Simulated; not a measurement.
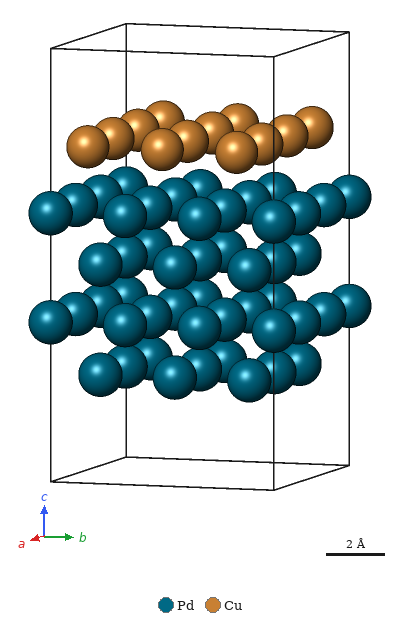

Fig. 1: The input geometry (spheres-only view of the 3 × 3 repeat of the cell, with the vacuum cut short, seen slightly off an axis). An atom can appear more than once, as a periodic image.

**Geometry relaxation of CuPd₄ (part 1 of 2)**

The run: geometry relaxation of CuPd₄ (slab, 5 atoms in the cell). Method and program: DFT LDA, scalar-relativistic, plane waves, PAW, no spin polarisation.

The structure derives from an entry of the Crystallography Open Database. The input holds or restrains some coordinates. Forces given for the steps count only the free coordinates.

## Log
```
Engine: dft, aarch64-unknown-linux-gnu
Pseudopotentials: kind: paw
Pseudopotential: Pd, paw, valence charge 18, recommended cutoff 420 eV (normal), Pd.paw
Pseudopotential: Cu, paw, valence charge 19, recommended cutoff 420 eV (normal), Cu.paw
Functional definition: SPW92
  exchange = slater_x
  correlation = pw_c
Crystal: 5 atoms, lattice volume = 182.439 Å³
Basis set: ecut = 420 eV, 3639 PW (Γ)
Bands: 55, of which v1, the nominal top of the filled ones, is band 46 counted from 1 (45 counted from 0)
Symmetry: 4 space group operations
Space group: Pmm2 (ITA 25), of the structure as read, at distance tolerance 5.7e-5 Å
k-points: 36 of 121
Non-local potential: Pd, projectors of the file, l = 0: 2, l = 1: 2, l = 2: 2, l = 3: 1
Non-local potential: Cu, projectors of the file, l = 0: 3, l = 1: 2, l = 2: 3, l = 3: 1
PAW form: soft (Blöchl's): semilocal exchange-correlation on the pseudo side does not see the compensation charge
PAW frozen core: Pd, regenerated for the run's functional, and the local potential with it (the file was generated under x = pbe(κ = 0.804, μ = 0.2195149727645171), c = pbe(β = 0.06672455060314922))
PAW frozen core: Cu, regenerated for the run's functional, and the local potential with it (the file was generated under x = pbe(κ = 0.804, μ = 0.2195149727645171), c = pbe(β = 0.06672455060314922))
PAW one-centre angular grid: Pd, 590 points (default); XC on 64 Gauss nodes
PAW one-centre angular grid: Cu, 590 points (default); XC on 64 Gauss nodes
Initial density: superposition of atomic densities (neutral atoms: chi_scale 0, normalization atom), corrected by the library's trained network
Initial wavefunctions: pseudopotential atomic-orbital guess
Functional: x = slater, c = lda
SCF iter   1: F=—  HF=-33931.498913 eV  |F-HF|=—  |Δ(HF+E_count)|=         —  Δρ=1.42e-2  dr2=1.99e0  ethr=1.77e-3  p=0.019 e·Å  D=1.92e-2 V/Å  ΔV_dip=-0.47 eV  dr2_dipole=4.27e-2  V_vac-E_F(+/−)=4.50/4.97 eV  ⟨swp⟩=8.7  Hψ=8927  notcnv=0  defer=27
efield: sawtooth ramp at fractional position 0.9564 (placed from the atoms, in the widest stretch of the axis that holds none; the zero of the levels goes with the place), width 0.1000; the density the first Hamiltonian is built on has a dipole p = 0.019 e·Å; the dipole correction subtracts the counter field D = 1.92e-2 V/Å, which shifts the + side's vacuum level by -0.47 eV against the − side's; the planar-averaged density in the ramp window peaks in size at 2.3e-5 e/Å³
preconditioner: auto → LDOS  [metal: Δε(μ)=0.009 eV  Ē_g=7.018 eV  σ=0.100 eV  W_gap=0.05  n_scr=38 (ndim 8)  ℏωp=19.6 eV  f_vac=0.551  D(μ)=10.61/eV (n_scr^D=92)  β→1.0]
SCF iter   2: F=—  HF=-33931.494900 eV  |F-HF|=—  |Δ(HF+E_count)|=   4.01e-3  Δρ=1.86e-2  dr2=5.50e-1  ethr=1.77e-3  p=0.028 e·Å  D=2.82e-2 V/Å  ΔV_dip=-0.70 eV  dr2_dipole=1.67e-3  V_vac-E_F(+/−)=4.87/5.57 eV  ⟨swp⟩=2.2  Hψ=3204  notcnv=0  defer=99
SCF iter   3: F=—  HF=-33931.408430 eV  |F-HF|=—  |Δ(HF+E_count)|=   8.65e-2  Δρ=6.09e-3  dr2=1.96e-1  ethr=6.04e-4  p=0.027 e·Å  D=2.71e-2 V/Å  ΔV_dip=-0.67 eV  dr2_dipole=1.38e-2  V_vac-E_F(+/−)=4.81/5.48 eV  ⟨swp⟩=2.0  Hψ=2704  notcnv=0  defer=99
SCF iter   4: F=—  HF=-33931.401911 eV  |F-HF|=—  |Δ(HF+E_count)|=   6.52e-3  Δρ=3.60e-3  dr2=1.00e-1  ethr=2.15e-4  p=0.022 e·Å  D=2.17e-2 V/Å  ΔV_dip=-0.54 eV  dr2_dipole=1.16e-2  V_vac-E_F(+/−)=4.89/5.43 eV  ⟨swp⟩=1.7  Hψ=2483  notcnv=0  defer=101
SCF iter   5: F=—  HF=-33931.400220 eV  |F-HF|=—  |Δ(HF+E_count)|=   1.69e-3  Δρ=2.33e-3  dr2=3.54e-2  ethr=1.10e-4  p=0.025 e·Å  D=2.49e-2 V/Å  ΔV_dip=-0.62 eV  dr2_dipole=4.55e-3  V_vac-E_F(+/−)=4.88/5.50 eV  ⟨swp⟩=1.1  Hψ=1881  notcnv=0  defer=101
SCF iter   6: F=—  HF=-33931.399444 eV  |F-HF|=—  |Δ(HF+E_count)|=   7.76e-4  Δρ=1.10e-3  dr2=3.80e-3  ethr=3.88e-5  p=0.026 e·Å  D=2.61e-2 V/Å  ΔV_dip=-0.65 eV  dr2_dipole=5.80e-5  V_vac-E_F(+/−)=4.90/5.55 eV  ⟨swp⟩=1.8  Hψ=1994  notcnv=0  defer=101
SCF iter   7: F=—  HF=-33931.399181 eV  |F-HF|=—  |Δ(HF+E_count)|=   2.63e-4  Δρ=5.60e-4  dr2=1.92e-3  ethr=4.18e-6  p=0.026 e·Å  D=2.54e-2 V/Å  ΔV_dip=-0.63 eV  dr2_dipole=2.29e-4  V_vac-E_F(+/−)=4.91/5.54 eV  ⟨swp⟩=2.0  Hψ=2535  notcnv=0  defer=101
SCF iter   8: F=—  HF=-33931.399184 eV  |F-HF|=—  |Δ(HF+E_count)|=   2.29e-6  Δρ=2.43e-4  dr2=4.67e-4  ethr=2.11e-6  p=0.025 e·Å  D=2.51e-2 V/Å  ΔV_dip=-0.62 eV  dr2_dipole=2.09e-5  V_vac-E_F(+/−)=4.91/5.53 eV  ⟨swp⟩=1.1  Hψ=1890  notcnv=0  defer=101
SCF iter   9: F=—  HF=-33931.399174 eV  |F-HF|=—  |Δ(HF+E_count)|=   9.84e-6  Δρ=1.23e-4  dr2=3.62e-5  ethr=5.14e-7  p=0.025 e·Å  D=2.51e-2 V/Å  ΔV_dip=-0.62 eV  dr2_dipole=6.42e-7  V_vac-E_F(+/−)=4.90/5.53 eV  ⟨swp⟩=1.6  Hψ=1996  notcnv=0  defer=101
SCF iter  10: F=-33931.399176 eV  HF=-33931.399178 eV  |F-HF|=1.85e-6  |Δ(HF+E_count)|=   4.20e-6  Δρ=4.11e-5  dr2=4.32e-6  ethr=2.47e-8  p=0.025 e·Å  D=2.51e-2 V/Å  ΔV_dip=-0.62 eV  dr2_dipole=1.07e-7  V_vac-E_F(+/−)=4.90/5.53 eV  ⟨swp⟩=21.9  Hψ=21602  notcnv=0
SCF 1 converged in 10 iterations: F = -33931.399176 eV  dr2 = 4.32e-6
  greatest PAW one-centre occupation: 1.000 electrons in one spin orbital (limit 2), on the Cu atom at site 4 (counted from 0), in its partial waves of l = 0
relax step   1: F+E_penalty+E_count = -33931.39917613 eV  Δ(F+E_penalty+E_count) = +0.000e0 eV  max|allowed force component| = 1.305e0 eV/Å  Δτ_max = 0.0000 Å  (10 SCF iters, dr2 threshold 2.25e-5 eV, accepted)
Initial density: handed on by an earlier stage of this run
Initial wavefunctions: those handed on with the density
iter 1 solved again at ethr=6.77e-4 eV; its pass at ethr=3.10e-3 eV (dr2=6.16e-1 eV) is discarded
SCF iter   1: F=—  HF=-33931.675416 eV  |F-HF|=—  |Δ(HF+E_count)|=         —  Δρ=1.62e-2  dr2=4.70e-1  ethr=6.77e-4  p=0.025 e·Å  D=2.51e-2 V/Å  ΔV_dip=-0.62 eV  dr2_dipole=6.18e-2  V_vac-E_F(+/−)=4.92/5.54 eV  ⟨swp⟩=1.4  Hψ=7628  notcnv=0  defer=80
efield: sawtooth ramp at fractional position 0.9564 (handed on by an earlier solve), width 0.1000; the density the first Hamiltonian is built on has a dipole p = 0.025 e·Å; the dipole correction subtracts the counter field D = 2.51e-2 V/Å, which shifts the + side's vacuum level by -0.62 eV against the − side's; the planar-averaged density in the ramp window peaks in size at 1.0e-5 e/Å³
preconditioner: auto → LDOS  [metal: Δε(μ)=0.007 eV  Ē_g=7.250 eV  σ=0.100 eV  W_gap=0.04  n_scr=38 (ndim 8)  ℏωp=19.6 eV  f_vac=0.558  D(μ)=10.34/eV (n_scr^D=92)  β→1.0]
SCF iter   2: F=—  HF=-33931.660331 eV  |F-HF|=—  |Δ(HF+E_count)|=   1.51e-2  Δρ=9.35e-3  dr2=3.12e-1  ethr=5.17e-4  p=0.019 e·Å  D=1.84e-2 V/Å  ΔV_dip=-0.46 eV  dr2_dipole=8.05e-2  V_vac-E_F(+/−)=5.08/5.53 eV  ⟨swp⟩=2.2  Hψ=3589  notcnv=0  defer=80
SCF iter   3: F=—  HF=-33931.644898 eV  |F-HF|=—  |Δ(HF+E_count)|=   1.54e-2  Δρ=1.12e-2  dr2=1.49e-1  ethr=3.43e-4  p=0.036 e·Å  D=3.56e-2 V/Å  ΔV_dip=-0.88 eV  dr2_dipole=8.65e-5  V_vac-E_F(+/−)=4.65/5.53 eV  ⟨swp⟩=2.1  Hψ=3981  notcnv=0  defer=93
SCF iter   4: F=—  HF=-33931.622810 eV  |F-HF|=—  |Δ(HF+E_count)|=   2.21e-2  Δρ=2.68e-3  dr2=1.83e-2  ethr=1.63e-4  p=0.032 e·Å  D=3.18e-2 V/Å  ΔV_dip=-0.79 eV  dr2_dipole=2.27e-6  V_vac-E_F(+/−)=4.75/5.53 eV  ⟨swp⟩=2.0  Hψ=2695  notcnv=0  defer=94
SCF iter   5: F=—  HF=-33931.621256 eV  |F-HF|=—  |Δ(HF+E_count)|=   1.55e-3  Δρ=1.74e-3  dr2=5.25e-3  ethr=2.01e-5  p=0.031 e·Å  D=3.07e-2 V/Å  ΔV_dip=-0.76 eV  dr2_dipole=4.73e-5  V_vac-E_F(+/−)=4.77/5.53 eV  ⟨swp⟩=2.0  Hψ=2590  notcnv=0  defer=94
SCF iter   6: F=—  HF=-33931.620956 eV  |F-HF|=—  |Δ(HF+E_count)|=   2.99e-4  Δρ=6.63e-4  dr2=1.52e-3  ethr=5.77e-6  p=0.031 e·Å  D=3.04e-2 V/Å  ΔV_dip=-0.75 eV  dr2_dipole=3.14e-5  V_vac-E_F(+/−)=4.78/5.53 eV  ⟨swp⟩=2.0  Hψ=2422  notcnv=0  defer=94
SCF iter   7: F=-33931.620951 eV  HF=-33931.620989 eV  |F-HF|=3.79e-5  |Δ(HF+E_count)|=   3.23e-5  Δρ=7.65e-5  dr2=4.50e-5  ethr=1.10e-7  p=0.030 e·Å  D=3.00e-2 V/Å  ΔV_dip=-0.74 eV  dr2_dipole=7.78e-6  V_vac-E_F(+/−)=4.79/5.53 eV  ⟨swp⟩=20.4  Hψ=22120  notcnv=0
SCF 2 converged in 7 iterations: F = -33931.620951 eV  dr2 = 4.50e-5
  Residual-converged pass: ⟨swp⟩=1.1  Hψ=2126  notcnv=0  max |occ|·‖R‖ = 7.0e-9 eV (tolerance 1.0e-8 eV)  dr2=4.50e-5  dr2_onsite=1.39e-6  max |Δocc| = 8.2e-11
relax step   2: F+E_penalty+E_count = -33931.62095075 eV  Δ(F+E_penalty+E_count) = -2.218e-1 eV  max|allowed force component| = 1.932e-1 eV/Å  Δτ_max = 0.1948 Å  (7 SCF iters, dr2 threshold 1.00e-4 eV, accepted)
SCF iter   1: F=—  HF=-33931.645179 eV  |F-HF|=—  |Δ(HF+E_count)|=         —  Δρ=7.08e-3  dr2=1.51e-1  ethr=1.30e-3  p=0.030 e·Å  D=3.00e-2 V/Å  ΔV_dip=-0.74 eV  dr2_dipole=4.90e-2  V_vac-E_F(+/−)=4.77/5.51 eV  ⟨swp⟩=4.8  Hψ=4725  notcnv=0  defer=92
efield: sawtooth ramp at fractional position 0.9564 (handed on by an earlier solve), width 0.1000; the density the first Hamiltonian is built on has a dipole p = 0.030 e·Å; the dipole correction subtracts the counter field D = 3.00e-2 V/Å, which shifts the + side's vacuum level by -0.74 eV against the − side's; the planar-averaged density in the ramp window peaks in size at 1.3e-5 e/Å³
preconditioner: auto → LDOS  [metal: Δε(μ)=0.010 eV  Ē_g=7.311 eV  σ=0.100 eV  W_gap=0.06  n_scr=38 (ndim 8)  ℏωp=19.6 eV  f_vac=0.562  D(μ)=10.33/eV (n_scr^D=92)  β→1.0]
SCF iter   2: F=—  HF=-33931.635283 eV  |F-HF|=—  |Δ(HF+E_count)|=   9.90e-3  Δρ=4.07e-3  dr2=5.23e-2  ethr=1.66e-4  p=0.029 e·Å  D=2.92e-2 V/Å  ΔV_dip=-0.72 eV  dr2_dipole=2.89e-3  V_vac-E_F(+/−)=4.82/5.55 eV  ⟨swp⟩=2.1  Hψ=3831  notcnv=0  defer=94
SCF iter   3: F=—  HF=-33931.632874 eV  |F-HF|=—  |Δ(HF+E_count)|=   2.41e-3  Δρ=4.96e-3  dr2=3.35e-2  ethr=5.75e-5  p=0.033 e·Å  D=3.25e-2 V/Å  ΔV_dip=-0.80 eV  dr2_dipole=6.38e-5  V_vac-E_F(+/−)=4.72/5.53 eV  ⟨swp⟩=2.3  Hψ=3602  notcnv=0  defer=94
SCF iter   4: F=—  HF=-33931.626432 eV  |F-HF|=—  |Δ(HF+E_count)|=   6.44e-3  Δρ=1.14e-3  dr2=3.00e-3  ethr=3.68e-5  p=0.031 e·Å  D=3.10e-2 V/Å  ΔV_dip=-0.77 eV  dr2_dipole=1.48e-6  V_vac-E_F(+/−)=4.76/5.53 eV  ⟨swp⟩=2.0  Hψ=2637  notcnv=0  defer=94
SCF iter   5: F=—  HF=-33931.625875 eV  |F-HF|=—  |Δ(HF+E_count)|=   5.57e-4  Δρ=8.14e-4  dr2=1.03e-3  ethr=3.30e-6  p=0.031 e·Å  D=3.09e-2 V/Å  ΔV_dip=-0.76 eV  dr2_dipole=1.72e-6  V_vac-E_F(+/−)=4.76/5.53 eV  ⟨swp⟩=2.1  Hψ=2814  notcnv=0  defer=94
SCF iter   6: F=—  HF=-33931.625801 eV  |F-HF|=—  |Δ(HF+E_count)|=   7.35e-5  Δρ=3.14e-4  dr2=2.77e-4  ethr=1.14e-6  p=0.031 e·Å  D=3.05e-2 V/Å  ΔV_dip=-0.76 eV  dr2_dipole=1.44e-6  V_vac-E_F(+/−)=4.77/5.53 eV  ⟨swp⟩=2.1  Hψ=2252  notcnv=0  defer=94
SCF iter   7: F=—  HF=-33931.625805 eV  |F-HF|=—  |Δ(HF+E_count)|=   3.96e-6  Δρ=1.32e-4  dr2=7.46e-5  ethr=3.04e-7  p=0.031 e·Å  D=3.04e-2 V/Å  ΔV_dip=-0.75 eV  dr2_dipole=3.21e-6  V_vac-E_F(+/−)=4.78/5.53 eV  ⟨swp⟩=2.0  Hψ=2703  notcnv=0  defer=94
SCF iter   8: F=—  HF=-33931.625809 eV  |F-HF|=—  |Δ(HF+E_count)|=   3.29e-6  Δρ=6.59e-5  dr2=2.12e-5  ethr=8.20e-8  p=0.031 e·Å  D=3.04e-2 V/Å  ΔV_dip=-0.75 eV  dr2_dipole=6.97e-8  V_vac-E_F(+/−)=4.78/5.53 eV  ⟨swp⟩=1.9  Hψ=2125  notcnv=0  defer=94
SCF iter   9: F=—  HF=-33931.625811 eV  |F-HF|=—  |Δ(HF+E_count)|=   1.86e-6  Δρ=4.21e-5  dr2=6.66e-6  ethr=2.33e-8  p=0.031 e·Å  D=3.04e-2 V/Å  ΔV_dip=-0.75 eV  dr2_dipole=7.33e-7  V_vac-E_F(+/−)=4.78/5.53 eV  ⟨swp⟩=1.1  Hψ=1934  notcnv=0  defer=94
SCF iter  10: F=—  HF=-33931.625811 eV  |F-HF|=—  |Δ(HF+E_count)|=   2.97e-7  Δρ=1.77e-5  dr2=2.49e-6  ethr=2.56e-9  p=0.031 e·Å  D=3.04e-2 V/Å  ΔV_dip=-0.75 eV  dr2_dipole=2.52e-7  V_vac-E_F(+/−)=4.78/5.53 eV  ⟨swp⟩=20.0  Hψ=17745  notcnv=0
iter 11 did not close the SCF: its close was put off until two iterations running show no level that it waits for move by more than its bar (scf_convergence_deferred on its scf_iter line)
SCF iter  11: F=-33931.625811 eV  HF=-33931.625811 eV  |F-HF|=5.52e-8  |Δ(HF+E_count)|=   4.53e-7  Δρ=1.09e-5  dr2=2.89e-7  ethr=2.56e-9  p=0.031 e·Å  D=3.04e-2 V/Å  ΔV_dip=-0.75 eV  dr2_dipole=5.27e-10  V_vac-E_F(+/−)=4.77/5.53 eV  ⟨swp⟩=13.9  Hψ=16452  notcnv=0
SCF iter  12: F=-33931.625811 eV  HF=-33931.625811 eV  |F-HF|=2.85e-8  |Δ(HF+E_count)|=   1.17e-7  Δρ=4.81e-6  dr2=6.30e-8  ethr=3.18e-10  p=0.031 e·Å  D=3.04e-2 V/Å  ΔV_dip=-0.75 eV  dr2_dipole=3.55e-9  V_vac-E_F(+/−)=4.77/5.53 eV  ⟨swp⟩=11.3  Hψ=15723  notcnv=0
SCF 3 converged in 12 iterations: F = -33931.625811 eV  dr2 = 6.30e-8
relax step   3: F+E_penalty+E_count = -33931.62581146 eV  Δ(F+E_penalty+E_count) = -4.861e-3 eV  max|allowed force component| = 6.183e-2 eV/Å  Δτ_max = 0.0920 Å  (12 SCF iters, dr2 threshold 2.33e-6 eV, accepted)
SCF iter   1: F=—  HF=-33931.627489 eV  |F-HF|=—  |Δ(HF+E_count)|=         —  Δρ=1.51e-3  dr2=2.98e-3  ethr=9.64e-5  p=0.031 e·Å  D=3.04e-2 V/Å  ΔV_dip=-0.75 eV  dr2_dipole=1.60e-4  V_vac-E_F(+/−)=4.78/5.53 eV  ⟨swp⟩=3.1  Hψ=3914  notcnv=0  defer=99
efield: sawtooth ramp at fractional position 0.9564 (handed on by an earlier solve), width 0.1000; the density the first Hamiltonian is built on has a dipole p = 0.031 e·Å; the dipole correction subtracts the counter field D = 3.04e-2 V/Å, which shifts the + side's vacuum level by -0.75 eV against the − side's; the planar-averaged density in the ramp window peaks in size at 1.2e-5 e/Å³
preconditioner: auto → LDOS  [metal: Δε(μ)=0.018 eV  Ē_g=7.317 eV  σ=0.100 eV  W_gap=0.10  n_scr=38 (ndim 8)  ℏωp=19.6 eV  f_vac=0.561  D(μ)=10.11/eV (n_scr^D=92)  β→1.0]
SCF iter   2: F=—  HF=-33931.627092 eV  |F-HF|=—  |Δ(HF+E_count)|=   3.97e-4  Δρ=1.11e-3  dr2=4.40e-3  ethr=3.27e-6  p=0.031 e·Å  D=3.10e-2 V/Å  ΔV_dip=-0.77 eV  dr2_dipole=8.31e-4  V_vac-E_F(+/−)=4.76/5.53 eV  ⟨swp⟩=3.1  Hψ=4487  notcnv=0  defer=99
SCF iter   3: F=—  HF=-33931.626651 eV  |F-HF|=—  |Δ(HF+E_count)|=   4.41e-4  Δρ=1.02e-3  dr2=1.22e-3  ethr=3.27e-6  p=0.030 e·Å  D=3.02e-2 V/Å  ΔV_dip=-0.75 eV  dr2_dipole=1.02e-5  V_vac-E_F(+/−)=4.78/5.53 eV  ⟨swp⟩=2.2  Hψ=3374  notcnv=0  defer=99
SCF iter   4: F=—  HF=-33931.626382 eV  |F-HF|=—  |Δ(HF+E_count)|=   2.70e-4  Δρ=2.03e-4  dr2=7.94e-5  ethr=1.34e-6  p=0.031 e·Å  D=3.04e-2 V/Å  ΔV_dip=-0.75 eV  dr2_dipole=5.93e-7  V_vac-E_F(+/−)=4.78/5.53 eV  ⟨swp⟩=2.1  Hψ=3485  notcnv=0  defer=99
SCF iter   5: F=—  HF=-33931.626383 eV  |F-HF|=—  |Δ(HF+E_count)|=   1.23e-6  Δρ=9.19e-5  dr2=2.13e-5  ethr=8.72e-8  p=0.031 e·Å  D=3.03e-2 V/Å  ΔV_dip=-0.75 eV  dr2_dipole=2.54e-7  V_vac-E_F(+/−)=4.78/5.53 eV  ⟨swp⟩=2.6  Hψ=3257  notcnv=0  defer=99
SCF iter   6: F=—  HF=-33931.626384 eV  |F-HF|=—  |Δ(HF+E_count)|=   1.47e-6  Δρ=6.04e-5  dr2=1.19e-5  ethr=2.34e-8  p=0.031 e·Å  D=3.03e-2 V/Å  ΔV_dip=-0.75 eV  dr2_dipole=3.47e-7  V_vac-E_F(+/−)=4.78/5.53 eV  ⟨swp⟩=1.7  Hψ=2293  notcnv=0  defer=99
SCF iter   7: F=—  HF=-33931.626386 eV  |F-HF|=—  |Δ(HF+E_count)|=   1.63e-6  Δρ=2.47e-5  dr2=3.23e-6  ethr=1.31e-8  p=0.031 e·Å  D=3.03e-2 V/Å  ΔV_dip=-0.75 eV  dr2_dipole=6.82e-8  V_vac-E_F(+/−)=4.78/5.53 eV  ⟨swp⟩=1.2  Hψ=1891  notcnv=0  defer=99
SCF iter   8: F=—  HF=-33931.626386 eV  |F-HF|=—  |Δ(HF+E_count)|=   2.03e-7  Δρ=1.22e-5  dr2=6.76e-7  ethr=3.55e-9  p=0.031 e·Å  D=3.03e-2 V/Å  ΔV_dip=-0.75 eV  dr2_dipole=2.51e-8  V_vac-E_F(+/−)=4.78/5.53 eV  ⟨swp⟩=2.0  Hψ=2310  notcnv=0  defer=99
SCF iter   9: F=—  HF=-33931.626386 eV  |F-HF|=—  |Δ(HF+E_count)|=   1.68e-7  Δρ=7.88e-6  dr2=2.18e-7  ethr=7.43e-10  p=0.031 e·Å  D=3.03e-2 V/Å  ΔV_dip=-0.75 eV  dr2_dipole=1.35e-9  V_vac-E_F(+/−)=4.78/5.53 eV  ⟨swp⟩=1.8  Hψ=2270  notcnv=0  defer=99
iter 10 did not close the SCF: its close was put off until two iterations running show no level that it waits for move by more than its bar (scf_convergence_deferred on its scf_iter line)
SCF iter  10: F=-33931.626386 eV  HF=-33931.626386 eV  |F-HF|=3.83e-8  |Δ(HF+E_count)|=   1.08e-7  Δρ=2.23e-6  dr2=4.74e-8  ethr=1.10e-10  p=0.031 e·Å  D=3.03e-2 V/Å  ΔV_dip=-0.75 eV  dr2_dipole=7.70e-9  V_vac-E_F(+/−)=4.78/5.53 eV  ⟨swp⟩=17.7  Hψ=15390  notcnv=0
iter 11 did not close the SCF: its close was put off until two iterations running show no level that it waits for move by more than its bar (scf_convergence_deferred on its scf_iter line)
SCF iter  11: F=-33931.626386 eV  HF=-33931.626386 eV  |F-HF|=5.75e-9  |Δ(HF+E_count)|=   1.12e-8  Δρ=1.16e-6  dr2=8.72e-9  ethr=5.21e-11  p=0.031 e·Å  D=3.03e-2 V/Å  ΔV_dip=-0.75 eV  dr2_dipole=8.27e-10  V_vac-E_F(+/−)=4.78/5.53 eV  ⟨swp⟩=9.4  Hψ=13046  notcnv=0
SCF iter  12: F=-33931.626386 eV  HF=-33931.626386 eV  |F-HF|=1.88e-9  |Δ(HF+E_count)|=   2.11e-9  Δρ=6.34e-7  dr2=2.93e-9  ethr=9.58e-12  p=0.031 e·Å  D=3.03e-2 V/Å  ΔV_dip=-0.75 eV  dr2_dipole=1.73e-10  V_vac-E_F(+/−)=4.78/5.53 eV  ⟨swp⟩=8.8  Hψ=12720  notcnv=0
SCF 4 converged in 12 iterations: F = -33931.626386 eV  dr2 = 2.93e-9
relax step   4: F+E_penalty+E_count = -33931.62638645 eV  Δ(F+E_penalty+E_count) = -5.750e-4 eV  max|allowed force component| = 7.975e-4 eV/Å  Δτ_max = 0.0221 Å  (12 SCF iters, accepted)
```

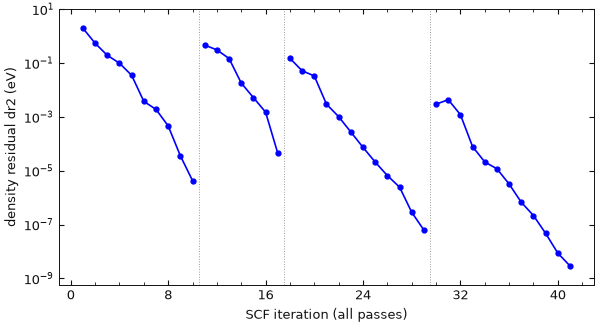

Fig. 2: Convergence of the self-consistent field: density residual dr2 against the SCF iteration. The dotted lines part the SCF passes of the relaxation: geometry steps, rejected trials and re-solves on a re-selected basis. The passes take 10, 7, 12 and 12 iterations.

Cost: a run of the LDA relaxation behind this (5 atoms in its input) took 4.7 min on one thread of Arm Neoverse V1, with a peak memory of 0.53 GiB. Command: `dft run input.yaml --threads 1 --pin off --max-ram 2560MiB --backend cpu --events-out ev --progress --plain --runs-dir out`. The host was shared, so the time is rough. The program was a development build.
